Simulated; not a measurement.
**K: one candidate structure**

Where does K go from the start given, structure reported for this formula (Im-3m, No. 229)?

Computed with an electronic-structure code (DFT r2SCAN, scalar-relativistic, plane waves, PAW, unless a step's input says otherwise).

**1. Starting point**

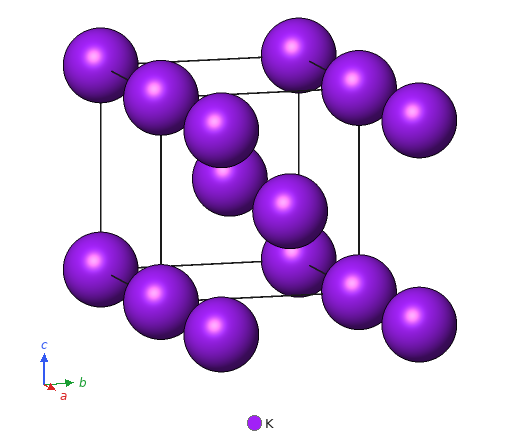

Start, viewed slightly off an axis; potassium purple. 2×1×1 cells are drawn. Atoms on the faces are drawn again on the opposite ones. The cell drawn here is the conventional one.

Coordinates:

```cif
data_structure
_symmetry_space_group_name_H-M 'Im-3m'
_symmetry_Int_Tables_number 229
_cell_length_a 5.2360
_cell_length_b 5.2360
_cell_length_c 5.2360
_cell_angle_alpha 90.000
_cell_angle_beta 90.000
_cell_angle_gamma 90.000
_cell_volume 143.55
loop_
_atom_site_label
_atom_site_type_symbol
_atom_site_symmetry_multiplicity
_atom_site_Wyckoff_symbol
_atom_site_fract_x
_atom_site_fract_y
_atom_site_fract_z
_atom_site_occupancy
K1 K 2 a 0.00000 0.00000 0.00000 1
```

**2. A first look at the start**

input.yaml reads:

```yaml
crystal:
  lattice:
    - [-2.618, 2.618, 2.618]
    - [2.618, -2.618, 2.618]
    - [2.618, 2.618, -2.618]
  atoms:
    - { symbol: K, position: [0.0, 0.0, 0.0] }
basis:
  ecutwfc: 500
kpoints:
  mp_grid: { grid: [6, 6, 6] }
hamiltonian:
  xc: r2scan
scf:
  occupations: { method: gaussian, width: 0.1 }
  lower_state_search: "off"
output:
  forces: true
  stress: true
  eigenvalues: true
```

What it wrote:

```text
Warning: RAYON_NUM_THREADS=1 ignored (pool sized by the plan → 1); use --threads N
Engine: dft, x86_64-unknown-linux-gnu
Pseudopotentials: kind: paw
Pseudopotential: K, paw, valence charge 9, recommended cutoff 500 eV (meta_gga), K.paw
Functional definition: r2SCAN
  parameter k0 = 0.174
  parameter k1 = 0.065
  parameter a1 = 4.9479
  exchange = r2scan_x(k0 = k0, k1 = k1, a1 = a1)
  correlation = r2scan_c
Crystal: 1 atoms, lattice volume = 71.774 Å³
Basis set: ecut = 500 eV, 1865 PW (Γ), exchange–correlation on 144×144×144 points (64 copies of the dense FFT grid, shifted against one another)
Bands: 9, of which v1, the nominal top of the filled ones, is band 5 counted from 1 (4 counted from 0)
Symmetry: 48 space group operations
Space group: Im-3m (ITA 229), of the structure as read, at distance tolerance 4.2e-5 Å
k-points: 16 of 216
Non-local potential: K, projectors of the file, l = 0: 3, l = 1: 2, l = 2: 2
PAW form: soft (Blöchl's): semilocal exchange-correlation on the pseudo side does not see the compensation charge
PAW frozen core: K, regenerated for the run's functional (the file was generated under x = pbe(κ = 0.804, μ = 0.2195149727645171), c = pbe(β = 0.06672455060314922))
PAW one-centre angular grid: K, 302 points (default); XC on 160 Gauss nodes
Initial density: superposition of atomic densities (neutral atoms: chi_scale 0, normalization atom), corrected by the library's trained network
Initial wavefunctions: pseudopotential atomic-orbital guess
Functional: x = r2scan, c = r2scan; τ floored in thin density (d = 2e-4 eV/Å³)
SCF iter   1: F=-1542.458630 eV  HF=-1542.457884 eV  |F-HF|=7.46e-4  |Δ(HF+E_count)|=         —  Δρ=2.28e-3  dr2=1.44e-3  dr2_τ=1.42e-4  ethr=1.77e-3  ⟨swp⟩=5.5  Hψ=1080  notcnv=0
preconditioner: auto → none  [insulator: Δε(μ)=0.304 eV  Ē_g=4.627 eV  σ=0.100 eV  W_gap=0.56  n_scr=12 (ndim 8)  ℏωp=4.4 eV  f_vac=0.000  D(μ)=2.48/eV (n_scr^D=18)  ε∞_Penn≈1.9]
SCF iter   2: F=-1542.458957 eV  HF=-1542.458596 eV  |F-HF|=3.61e-4  |Δ(HF+E_count)|=   7.12e-4  Δρ=1.01e-3  dr2=2.17e-4  dr2_τ=3.16e-5  ethr=1.61e-5  ⟨swp⟩=2.2  Hψ=395  notcnv=0  defer=7
SCF iter   3: F=-1542.459009 eV  HF=-1542.458977 eV  |F-HF|=3.20e-5  |Δ(HF+E_count)|=   3.80e-4  Δρ=2.71e-4  dr2=1.92e-5  dr2_τ=6.52e-6  ethr=2.42e-6  ⟨swp⟩=2.4  Hψ=208  notcnv=0  defer=7
SCF iter   4: F=-1542.459014 eV  HF=-1542.459014 eV  |F-HF|=1.03e-7  |Δ(HF+E_count)|=   3.72e-5  Δρ=2.08e-5  dr2=1.09e-7  dr2_τ=3.53e-8  ethr=2.13e-7  ⟨swp⟩=2.0  Hψ=193  notcnv=0  defer=7
iter 5 did not close the SCF: its close was put off for the readings that it lacked (scf_convergence_deferred on its scf_iter line)
SCF iter   5: F=-1542.459014 eV  HF=-1542.459014 eV  |F-HF|=5.76e-9  |Δ(HF+E_count)|=   1.69e-7  Δρ=3.94e-6  dr2=1.15e-8  dr2_τ=2.31e-9  ethr=1.21e-9  ⟨swp⟩=2.0  Hψ=209  notcnv=0  defer=7
SCF iter   6: F=-1542.459014 eV  HF=-1542.459014 eV  |F-HF|=6.14e-10  |Δ(HF+E_count)|=   1.79e-9  Δρ=1.02e-6  dr2=7.95e-10  dr2_τ=7.25e-11  ethr=1.27e-10  ⟨swp⟩=3.3  Hψ=614  notcnv=0
SCF 1 converged in 6 iterations: F = -1542.459014 eV  dr2 = 7.95e-10
SCF converged after 6 iterations
Free energy (F): -1542.459014 eV
Harris-Foulkes:  -1542.459014 eV  (|F-HF|=6.14e-10)
Internal energy: -1542.446629 eV  (E = F + TS)
E sigma→0 (E₀):  -1542.452822 eV
Entropy (-TS):   -0.012385 eV (-12.385 meV/atom)
Fermi energy:    1.937221 eV
--- Per-component energies (eV) ---
  E_band       = -148.361019
  E_kinetic    = 252.345326
  E_local      = -748.315160  (includes V_loc(G=0)·N_el)
  E_nonlocal   = 12.793193
  E_hartree    = 266.471053
  E_xc         = -132.299070
  E_vxc        = -184.100212  (∫ρ·V_xc dr)
  E_paw        = -787.907989  (= ΣΔE_a)
  E_vpaw       = -25.187054  (= ΣTr[D̂ρ^β])
  E_aug_tail   = -0.000002  (compensation charges beyond the density's cutoff)
  E_vtau       = 11.161589  (kinetic-family band-sum trace: ∫τ·v_τ [+ j·A + Jᵃ·Aᵃ] dr)
  E_ewald      = -405.337795
  E_core_change = -0.196185  (= ΣΔE_core)
  E_smearing   = -0.012385  (= −TS)
  E_closure    = -0.000000  (closes the sum)
  Σ components = -1542.459014   (vs F -1542.459014, Δ=0.00e0)
--- Forces (eV/Å), atoms counted from 1 ---
  atom   1  K     -0.00000000     0.00000000     0.00000000
  max |Σ_I F_I| component: 1.75e-32 eV/Å
--- Stress (GPa, compression-positive) ---
        0.275535      -0.000000      -0.000000
        0.000000       0.275535       0.000000
        0.000000       0.000000       0.275535
  P = ⅓ Tr σ = 0.2755 GPa (2.755 kbar)
--- Band table (eV; the first three rows and the last of 16) ---
  k-point 0: bands = ["-31.6515", "-14.3218", "-14.3218", "-14.3218", "-0.4247", "6.6928", "6.6928", "6.6928", "7.6562"]
  k-point 1: bands = ["-31.6503", "-14.3413", "-14.3281", "-14.3218", "-0.0533", "5.9592", "6.2608", "6.9868", "7.3909"]
  k-point 2: bands = ["-31.6478", "-14.3798", "-14.3407", "-14.3219", "0.9942", "4.2644", "5.6554", "7.5245", "7.6851"]
  k-point 15: bands = ["-31.6429", "-14.3762", "-14.3762", "-14.3762", "3.6818", "3.6818", "5.7585", "5.7585", "5.7585"]
```

Run time: 1.9 s. Hardware: 1 thread of an x86-64 CPU, shared host; peak memory 0.53 GiB.

Read-out: pressure 0.3 GPa, largest force 0.00 eV/Å, gap on this mesh none (metal). By this gap the next run takes a mesh of 16×16×16.

**3. Relaxing cell and atoms**

input.yaml, as its differences from that of step 2:

```diff
@@ -10,3 +10,3 @@
 kpoints:
-  mp_grid: { grid: [6, 6, 6] }
+  mp_grid: { grid: [16, 16, 16] }
 hamiltonian:
@@ -15,3 +15,2 @@
   occupations: { method: gaussian, width: 0.1 }
-  lower_state_search: "off"
 output:
@@ -20 +19,6 @@
   eigenvalues: true
+relax:
+  adjacent_minimum: "off"
+  f_tol: 0.01
+  max_steps: 80
+  cell: { stress_tol: 0.05 }
```

What it wrote:

```text
Warning: RAYON_NUM_THREADS=1 ignored (pool sized by the plan → 1); use --threads N
[... 9 set-up lines as earlier in the session ...]
Crystal: 1 atoms, lattice volume = 71.774 Å³
Basis set: ecut = 500 eV, 1865 PW (Γ), exchange–correlation on 144×144×144 points (64 copies of the dense FFT grid, shifted against one another)
Bands: 9, of which v1, the nominal top of the filled ones, is band 5 counted from 1 (4 counted from 0)
[... 2 set-up lines as earlier in the session ...]
k-points: 145 of 4096
[... 7 set-up lines as earlier in the session ...]
SCF iter   1: F=—  HF=-1542.476588 eV  |F-HF|=—  |Δ(HF+E_count)|=         —  Δρ=2.27e-3  dr2=1.43e-3  dr2_τ=1.42e-4  ethr=1.77e-3  ⟨swp⟩=5.3  Hψ=9747  notcnv=0
preconditioner: auto → Kerker (q_TF=auto, 1.930 Å⁻¹)  [metal: Δε(μ)=0.022 eV  Ē_g=4.504 eV  σ=0.100 eV  W_gap=0.12  n_scr=12 (ndim 8)  ℏωp=4.4 eV  f_vac=0.000  D(μ)=0.70/eV (n_scr^D=0)]
SCF iter   2: F=—  HF=-1542.476910 eV  |F-HF|=—  |Δ(HF+E_count)|=   3.22e-4  Δρ=1.13e-3  dr2=3.67e-4  dr2_τ=2.28e-5  ethr=1.59e-5  ⟨swp⟩=2.4  Hψ=3516  notcnv=0  defer=50
SCF iter   3: F=—  HF=-1542.477428 eV  |F-HF|=—  |Δ(HF+E_count)|=   5.18e-4  Δρ=2.13e-4  dr2=4.77e-5  dr2_τ=5.77e-6  ethr=4.08e-6  ⟨swp⟩=2.4  Hψ=1802  notcnv=0  defer=50
SCF iter   4: F=—  HF=-1542.477479 eV  |F-HF|=—  |Δ(HF+E_count)|=   5.11e-5  Δρ=7.15e-5  dr2=6.29e-6  dr2_τ=2.23e-7  ethr=5.30e-7  ⟨swp⟩=2.3  Hψ=1736  notcnv=0  defer=50
iter 5 did not close the SCF: its close was put off for the readings that it lacked (scf_convergence_deferred on its scf_iter line)
SCF iter   5: F=-1542.477481 eV  HF=-1542.477481 eV  |F-HF|=1.63e-7  |Δ(HF+E_count)|=   1.68e-6  Δρ=1.31e-5  dr2=8.37e-8  dr2_τ=1.45e-8  ethr=6.99e-8  ⟨swp⟩=2.4  Hψ=1791  notcnv=0  defer=50
SCF iter   6: F=-1542.477481 eV  HF=-1542.477481 eV  |F-HF|=5.30e-10  |Δ(HF+E_count)|=   1.91e-7  Δρ=1.31e-6  dr2=1.12e-9  dr2_τ=1.14e-10  ethr=9.30e-10  ⟨swp⟩=4.0  Hψ=5584  notcnv=0
SCF 1 converged in 6 iterations: F = -1542.477481 eV  dr2 = 1.12e-9
relax step   1: F+E_penalty+E_count = -1542.47748131 eV  Δ(F+E_penalty+E_count) = +0.000e0 eV  max|allowed force component| = 0.000e0 eV/Å  Δτ_max = 0.0000 Å  P = +0.244 GPa  Ω = 71.774 Å³  (6 SCF iters, dr2 threshold 1.00e-7 eV, accepted)
Crystal: 1 atoms, lattice volume = 72.299 Å³
Initial density: handed on by an earlier stage of this run
Initial wavefunctions: those handed on with the density
iter 1 solved again at ethr=1.72e-7 eV; its pass at ethr=3.10e-3 eV (dr2=1.55e-5 eV) is discarded
SCF iter   1: F=—  HF=-1542.477456 eV  |F-HF|=—  |Δ(HF+E_count)|=         —  Δρ=8.39e-5  dr2=7.26e-6  dr2_τ=2.42e-4  ethr=1.72e-7  ⟨swp⟩=2.0  Hψ=10844  notcnv=0
preconditioner: auto → Kerker (q_TF=auto, 1.928 Å⁻¹)  [metal: Δε(μ)=0.024 eV  Ē_g=4.460 eV  σ=0.100 eV  W_gap=0.13  n_scr=12 (ndim 8)  ℏωp=4.4 eV  f_vac=0.000  D(μ)=0.71/eV (n_scr^D=0)]
SCF iter   2: F=—  HF=-1542.478216 eV  |F-HF|=—  |Δ(HF+E_count)|=   7.60e-4  Δρ=2.68e-5  dr2=3.87e-7  dr2_τ=3.85e-7  ethr=8.07e-8  ⟨swp⟩=2.3  Hψ=2010  notcnv=0
SCF iter   3: F=—  HF=-1542.478217 eV  |F-HF|=—  |Δ(HF+E_count)|=   1.12e-6  Δρ=1.74e-5  dr2=1.74e-7  dr2_τ=1.84e-8  ethr=1.11e-9  ⟨swp⟩=6.4  Hψ=8427  notcnv=0
SCF iter   4: F=-1542.478217 eV  HF=-1542.478217 eV  |F-HF|=5.26e-9  |Δ(HF+E_count)|=   9.39e-8  Δρ=4.06e-6  dr2=1.78e-8  dr2_τ=8.78e-10  ethr=1.11e-9  ⟨swp⟩=5.0  Hψ=6419  notcnv=0
SCF 2 converged in 4 iterations: F = -1542.478217 eV  dr2 = 1.78e-8
relax step   2: F+E_penalty+E_count = -1542.47821685 eV  Δ(F+E_penalty+E_count) = -7.355e-4 eV  max|allowed force component| = 0.000e0 eV/Å  Δτ_max = 0.0000 Å  P = +0.213 GPa  Ω = 72.299 Å³  energy of the carried Pulay correction = -1.351e-5 eV  (4 SCF iters, dr2 threshold 1.00e-7 eV, accepted)
Crystal: 1 atoms, lattice volume = 76.109 Å³
Basis set: ecut = 500 eV, 1961 PW (Γ), exchange–correlation on 144×144×144 points (64 copies of the dense FFT grid, shifted against one another)
iter 1 solved again at ethr=4.80e-6 eV; its pass at ethr=3.10e-3 eV (dr2=4.32e-4 eV) is discarded
SCF iter   1: F=—  HF=-1542.440145 eV  |F-HF|=—  |Δ(HF+E_count)|=         —  Δρ=6.97e-4  dr2=4.73e-4  dr2_τ=1.21e-2  ethr=4.80e-6  ⟨swp⟩=2.0  Hψ=11233  notcnv=0
preconditioner: auto → Kerker (q_TF=auto, 1.911 Å⁻¹)  [metal: Δε(μ)=0.025 eV  Ē_g=4.363 eV  σ=0.100 eV  W_gap=0.14  n_scr=12 (ndim 8)  ℏωp=4.3 eV  f_vac=0.000  D(μ)=0.72/eV (n_scr^D=0)]
SCF iter   2: F=—  HF=-1542.480704 eV  |F-HF|=—  |Δ(HF+E_count)|=   4.06e-2  Δρ=2.57e-4  dr2=3.46e-5  dr2_τ=3.54e-5  ethr=4.80e-6  ⟨swp⟩=2.3  Hψ=2655  notcnv=0
SCF iter   3: F=—  HF=-1542.480738 eV  |F-HF|=—  |Δ(HF+E_count)|=   3.44e-5  Δρ=1.58e-4  dr2=1.40e-5  dr2_τ=1.89e-6  ethr=3.85e-7  ⟨swp⟩=2.5  Hψ=1969  notcnv=0
SCF iter   4: F=—  HF=-1542.480741 eV  |F-HF|=—  |Δ(HF+E_count)|=   3.17e-6  Δρ=3.36e-5  dr2=1.27e-6  dr2_τ=5.91e-8  ethr=1.56e-7  ⟨swp⟩=2.0  Hψ=1815  notcnv=0
SCF iter   5: F=—  HF=-1542.480742 eV  |F-HF|=—  |Δ(HF+E_count)|=   8.91e-7  Δρ=3.13e-5  dr2=7.46e-7  dr2_τ=1.30e-7  ethr=1.41e-8  ⟨swp⟩=2.5  Hψ=1824  notcnv=0
SCF iter   6: F=—  HF=-1542.480742 eV  |F-HF|=—  |Δ(HF+E_count)|=   2.38e-7  Δρ=1.71e-5  dr2=2.43e-7  dr2_τ=2.66e-8  ethr=8.29e-9  ⟨swp⟩=2.0  Hψ=1790  notcnv=0
SCF iter   7: F=—  HF=-1542.480742 eV  |F-HF|=—  |Δ(HF+E_count)|=   4.69e-9  Δρ=1.30e-5  dr2=1.42e-7  dr2_τ=1.55e-8  ethr=1.11e-9  ⟨swp⟩=3.6  Hψ=3988  notcnv=0
SCF iter   8: F=-1542.480742 eV  HF=-1542.480742 eV  |F-HF|=1.24e-8  |Δ(HF+E_count)|=   1.22e-9  Δρ=6.85e-6  dr2=3.96e-8  dr2_τ=4.22e-9  ethr=1.11e-9  ⟨swp⟩=4.5  Hψ=6567  notcnv=0
SCF 3 converged in 8 iterations: F = -1542.480742 eV  dr2 = 3.96e-8
relax step   3: F+E_penalty+E_count = -1542.48074181 eV  Δ(F+E_penalty+E_count) = -2.525e-3 eV  max|allowed force component| = 0.000e0 eV/Å  Δτ_max = 0.0000 Å  P = +0.015 GPa  Ω = 76.109 Å³  energy of the carried Pulay correction = -1.088e-4 eV  (8 SCF iters, dr2 threshold 1.00e-7 eV, accepted)
Initial wavefunctions: pseudopotential atomic-orbital guess (no wavefunctions were taken with the density)
iter 1 solved again at ethr=7.39e-8 eV; its pass at ethr=3.10e-3 eV (dr2=6.65e-6 eV) is discarded
SCF iter   1: F=—  HF=-1542.480864 eV  |F-HF|=—  |Δ(HF+E_count)|=         —  Δρ=4.66e-5  dr2=1.87e-7  dr2_τ=7.30e-7  ethr=7.39e-8  ⟨swp⟩=3.2  Hψ=14025  notcnv=0
preconditioner: auto → Kerker (q_TF=auto, 1.911 Å⁻¹)  [metal: Δε(μ)=0.026 eV  Ē_g=4.375 eV  σ=0.100 eV  W_gap=0.15  n_scr=12 (ndim 8)  ℏωp=4.3 eV  f_vac=0.000  D(μ)=0.72/eV (n_scr^D=0)]
SCF iter   2: F=—  HF=-1542.480864 eV  |F-HF|=—  |Δ(HF+E_count)|=   5.35e-7  Δρ=2.46e-5  dr2=6.03e-8  dr2_τ=4.33e-8  ethr=2.07e-9  ⟨swp⟩=2.0  Hψ=1829  notcnv=0
SCF iter   3: F=—  HF=-1542.480864 eV  |F-HF|=—  |Δ(HF+E_count)|=   1.89e-8  Δρ=1.42e-6  dr2=1.00e-9  dr2_τ=4.77e-10  ethr=6.70e-10  ⟨swp⟩=2.1  Hψ=1967  notcnv=0
SCF iter   4: F=—  HF=-1542.480864 eV  |F-HF|=—  |Δ(HF+E_count)|=   4.20e-9  Δρ=4.90e-7  dr2=2.27e-10  dr2_τ=1.70e-11  ethr=1.11e-11  ⟨swp⟩=2.0  Hψ=1969  notcnv=0
SCF iter   5: F=—  HF=-1542.480864 eV  |F-HF|=—  |Δ(HF+E_count)|=  1.24e-10  Δρ=1.05e-7  dr2=1.75e-11  dr2_τ=1.22e-12  ethr=2.52e-12  ⟨swp⟩=2.0  Hψ=1821  notcnv=0
SCF iter   6: F=-1542.480864 eV  HF=-1542.480864 eV  |F-HF|=6.82e-13  |Δ(HF+E_count)|=  1.61e-11  Δρ=2.72e-8  dr2=5.66e-13  dr2_τ=3.91e-14  ethr=1.00e-12  ⟨swp⟩=4.5  Hψ=3942  notcnv=0
SCF 4 converged in 6 iterations: F = -1542.480864 eV  dr2 = 5.66e-13
relax step   4: F+E_penalty+E_count = -1542.48086381 eV  Δ(F+E_penalty+E_count) = -1.220e-4 eV  max|allowed force component| = 0.000e0 eV/Å  Δτ_max = 0.0000 Å  P = +0.016 GPa  Ω = 76.109 Å³  stress off target by 1.58e-2 GPa  SCF on the basis re-selected at this cell (its energy is not comparable with the rows above)  (6 SCF iters)
basis re-selected at this cell: Δ(F+E_penalty+E_count) = -1.220e-4 eV, ΔP = +0.001 GPa vs the last step (what re-selecting the basis moved, of the pressure what is left beyond the Pulay correction that the steps carried, after the strain that the cell walked since its last selection, with what the two solves' SCF thresholds leave and, on support functions, any second-order correction that the steps lacked; it is no measure of the basis error at this ecutwfc). This SCF's stress stands 1.58e-2 GPa from its target on what of the cell is left free (relax.cell.stress_tol is 5.00e-2 GPa) and its largest allowed force component is 0.00e0 eV/Å (relax.f_tol is 1.00e-2 eV/Å): within both
SCF converged after 6 iterations
Free energy (F): -1542.480864 eV
Harris-Foulkes:  -1542.480864 eV  (|F-HF|=6.82e-13)
Internal energy: -1542.477276 eV  (E = F + TS)
E sigma→0 (E₀):  -1542.479070 eV
Entropy (-TS):   -0.003588 eV (-3.588 meV/atom)
Fermi energy:    1.679962 eV
--- Per-component energies (eV) ---
  E_band       = -150.800325
  E_kinetic    = 252.166727
  E_local      = -761.480652  (includes V_loc(G=0)·N_el)
  E_nonlocal   = 12.762801
  E_hartree    = 271.872528
  E_xc         = -132.217432
  E_vxc        = -184.007428  (∫ρ·V_xc dr)
  E_paw        = -787.893983  (= ΣΔE_a)
  E_vpaw       = -25.168069  (= ΣTr[D̂ρ^β])
  E_aug_tail   = -0.000002  (compensation charges beyond the density's cutoff)
  E_vtau       = 11.181256  (kinetic-family band-sum trace: ∫τ·v_τ [+ j·A + Jᵃ·Aᵃ] dr)
  E_ewald      = -397.491078
  E_core_change = -0.196185  (= ΣΔE_core)
  E_smearing   = -0.003588  (= −TS)
  E_closure    = -0.000000  (closes the sum)
  Σ components = -1542.480864   (vs F -1542.480864, Δ=0.00e0)
--- Forces (eV/Å), atoms counted from 1 ---
  atom   1  K      0.00000000     0.00000000     0.00000000
  max |Σ_I F_I| component: 1.48e-31 eV/Å
--- Stress (GPa, compression-positive) ---
        0.015789       0.000000      -0.000000
        0.000000       0.015789       0.000000
       -0.000000      -0.000000       0.015789
  P = ⅓ Tr σ = 0.0158 GPa (0.158 kbar)
--- Band table (eV; the first three rows and the last of 145) ---
  k-point 0: bands = ["-31.9280", "-14.6019", "-14.6019", "-14.6019", "-0.5804", "6.3941", "6.3941", "6.3941", "7.3250"]
  k-point 1: bands = ["-31.9279", "-14.6044", "-14.6027", "-14.6019", "-0.5298", "6.3156", "6.3204", "6.4328", "7.2100"]
  k-point 2: bands = ["-31.9275", "-14.6113", "-14.6050", "-14.6019", "-0.3793", "6.0050", "6.1318", "6.5484", "7.0765"]
  k-point 144: bands = ["-31.9214", "-14.6467", "-14.6467", "-14.6467", "3.4789", "3.4789", "5.3499", "5.3499", "5.3499"]
--- Relaxed structure (3 steps of the walk, 3 accepted, 1 SCFs on fresh bases) ---
  F+E_penalty+E_count = -1542.48086381 eV   max|allowed force component| = 0.000e0 eV/Å   (the final SCF, on the basis selected at the relaxed cell)
  cell:  # Å, volume = 76.1094 Å³
    - [-2.669680923160304, 2.6696809231603043, 2.669680923160304]
    - [2.669680923160304, -2.6696809231603043, 2.669680923160304]
    - [2.669680923160304, 2.6696809231603043, -2.669680923160304]
  atoms:
    - { symbol: K, position: [0.0, 0.0, 0.0] }
```

Run time: 32 s. Hardware: 1 thread of an x86-64 CPU, shared host; peak memory 0.71 GiB.

Relaxation path:

| step | energy from step 1 (eV/cell) | largest force component (eV/Å) | pressure (GPa) | volume (Å³) |
| --- | --- | --- | --- | --- |
| 1 | 0.0000 | 0.0000 | 0.24 | 71.77 |
| 2 | -0.0007 | 0.0000 | 0.21 | 72.30 |
| 3 | -0.0033 | 0.0000 | 0.01 | 76.11 |
| 4 | -0.0034 | 0.0000 | 0.02 | 76.11 |

Step 1 is the start. Step 4 repeats the geometry before it on a plane-wave basis chosen anew for that cell, so its energy need not be comparable with the rows above.

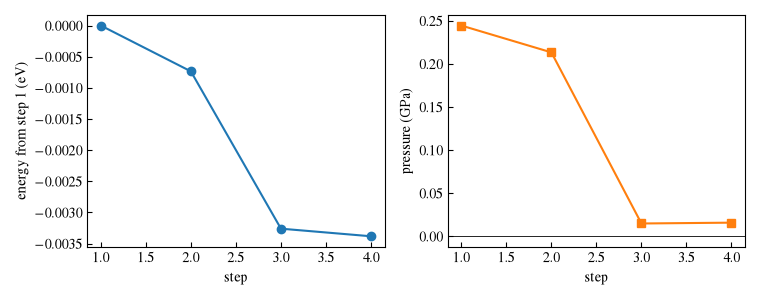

Energy and pressure along the relaxation.

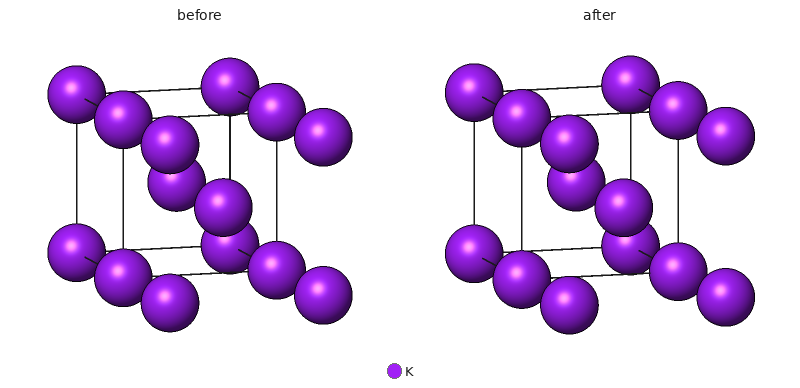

The structure before (left) and after (right) the relaxation, drawn at the same scale.

Lengths and angles in the start's conventional setting:

|  | before | after | change |
| --- | --- | --- | --- |
| a (Å) | 5.236 | 5.339 | +2.0 % |
| b (Å) | 5.236 | 5.339 | +2.0 % |
| c (Å) | 5.236 | 5.339 | +2.0 % |
| volume (Å³/atom) | 71.77 | 76.11 | +6.0 % |
| shortest distance (Å) | 4.535 | 4.624 | +2.0 % |
| space group (0.01 Å) | Im-3m | Im-3m | same |

Forces and stress were held to the start's 48 operations: a distortion of lower symmetry was not tested.

(Continued in part 2 of 2.)
